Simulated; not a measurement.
**Ba (Im-3m): scan of the energy under strain, by script**

What does a strain cost in Ba (Im-3m)? Aim: a scan of the energy under strain, for Ba (Im-3m), run from a script.

The COD entry's cell or inner coordinates are ideal or old and differ from later refinements, so a difference from it is no clean test against experiment.

Computed with an electronic-structure code through its Python package. Level of theory: DFT RPBE, plane waves, PAW.

## Step 1: The structure

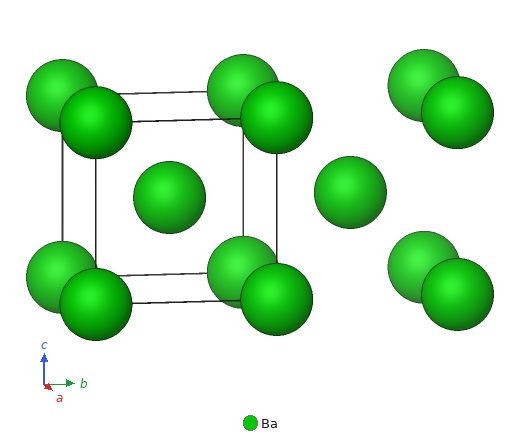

The starting structure, viewed slightly off an axis; barium green. 1×2×1 cells are drawn. The cell is the conventional one. Atoms on cell faces are repeated.

No structure file is read: the coordinates are typed or built in the script.

## Step 2: The script

Contents of strain_ba.py:

```python
import warnings

import dft as az
import matplotlib.pyplot as plt
import numpy as np

vectors0 = np.array([
    [-2.5065, 2.5065, 2.5065],
    [2.5065, -2.5065, 2.5065],
    [2.5065, 2.5065, -2.5065],
])
sites = [
    ('Ba', (0.0, 0.0, 0.0)),
]


def crystal_on(cell):
    crystal = az.Crystal(lattice=az.Lattice.of(cell))
    for symbol, position in sites:
        crystal = crystal.atom(symbol, position)
    return crystal

warnings.simplefilter('ignore', az.DeckWarning)

values = np.linspace(-0.02, 0.02, 7)
energies = []
for d in values:
    strain = np.array([[0, d / 2, 0], [d / 2, 0, 0], [0, 0, 0]])
    cell = vectors0 @ (np.eye(3) + strain)
    model = (
        crystal_on(cell).calculation()
        .functional('rpbe')
        .basis(420)
        .accuracy('low')
        .occupations('fermi_dirac', width=0.3)
        .scf(tolerance=1e-09, self_checks='low')
        .kpoints(10, 10, 10)
        .stress()
    )
    summary = model.run(threads=1, pin='off').report
    energies.append(summary['free_energy_ev'] / len(sites))
    s = summary['stress_gpa']
    print(f'd = {d:+.4f}  stress xx yy zz xy (GPa, compression positive): {s[0][0]:8.3f} {s[1][1]:8.3f} {s[2][2]:8.3f} {s[0][1]:8.3f}')
energies = np.array(energies)

for value, e in zip(values, energies):
    print(f'strain {value:7.3f}   E - Emin = {1000 * (e - energies.min()):9.3f} meV/atom')
plt.figure(figsize=(4.5, 3))
plt.plot(values, 1000 * (energies - energies.min()), 'o-')
plt.xlabel('strain')
plt.ylabel('meV/atom')
plt.tight_layout()
plt.savefig('strain.png', dpi=100)
curvature = 2 * np.polyfit(values, energies, 3)[1]
volume = abs(np.linalg.det(vectors0)) / len(sites)
print(f'd2E/dd2 over the volume: {curvature / volume * 160.21766:.1f} GPa')
```

## Step 3: Launch

Run with:

```console
> python strain_ba.py
```

Log:

```text
d = -0.0200  stress xx yy zz xy (GPa, compression positive):    1.062    1.062    1.068    0.181
d = -0.0133  stress xx yy zz xy (GPa, compression positive):    1.062    1.062    1.065    0.120
d = -0.0067  stress xx yy zz xy (GPa, compression positive):    1.063    1.063    1.063    0.060
d = +0.0000  stress xx yy zz xy (GPa, compression positive):    1.063    1.063    1.063   -0.000
d = +0.0067  stress xx yy zz xy (GPa, compression positive):    1.063    1.063    1.063   -0.060
d = +0.0133  stress xx yy zz xy (GPa, compression positive):    1.062    1.062    1.065   -0.120
d = +0.0200  stress xx yy zz xy (GPa, compression positive):    1.062    1.062    1.068   -0.180
strain  -0.020   E - Emin =     0.752 meV/atom
strain  -0.013   E - Emin =     0.334 meV/atom
strain  -0.007   E - Emin =     0.084 meV/atom
strain   0.000   E - Emin =     0.000 meV/atom
strain   0.007   E - Emin =     0.084 meV/atom
strain   0.013   E - Emin =     0.334 meV/atom
strain   0.020   E - Emin =     0.752 meV/atom
d2E/dd2 over the volume: 9.6 GPa
```

Run time: 32 s. Hardware: 1 thread of Arm Neoverse V2, shared host; peak memory 0.49 GiB.

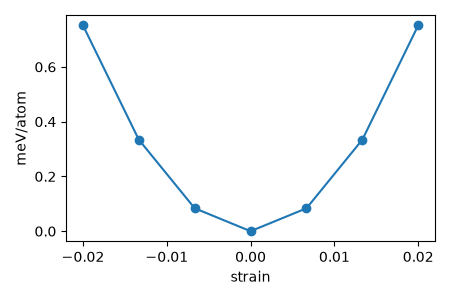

strain.png, as the script drew it.

Lines on the test bed's own set-up are left out of the output.

## Step 4: The runs side by side

The 7 runs, in the order started:

| run | strain | energy from run 4 (meV/atom) | pressure (GPa) | SCF cycles | CPU time (s) |
| --- | --- | --- | --- | --- | --- |
| 1 | -0.020 | 0.75 | 1.06 | 7 | 4.7 |
| 2 | -0.013 | 0.33 | 1.06 | 7 | 4.6 |
| 3 | -0.007 | 0.08 | 1.06 | 7 | 4.6 |
| 4 | 0.000 | 0.00 | 1.06 | 7 | 1.3 |
| 5 | 0.007 | 0.08 | 1.06 | 7 | 5 |
| 6 | 0.013 | 0.33 | 1.06 | 7 | 4.7 |
| 7 | 0.020 | 0.75 | 1.06 | 7 | 5 |

Energies are free energies F = E - TS of the smeared occupations. 

## Step 5: Outcome

| quantity | value |
| --- | --- |
| curvature under the strain | 9.6 GPa |
| runs compared | 7 |
| range of energy | 0.75 meV/atom |
| lowest point, strain | 0.000 |

**Reading.** Against the unstrained cell the energy per atom changes by +0.75 meV at one end of the scan and +0.75 meV at the other, and its second derivative over the volume is 9.6 GPa. A Fermi-Dirac width this large means warm electrons, whose thermal share enters the free energy. The program warned that this SCF threshold is loose for forces or stresses. The curvature belongs to this strain pattern and to the cell's stress; it equals a single elastic constant only for simple patterns. In a metal a curvature from energy changes of a few meV or less hangs on mesh and smearing, in size and even in sign. Of the deposited cell: the entry's cell lengths or inner coordinates differ somewhat from later room-temperature determinations. The ions keep their fractional positions (clamped ions).
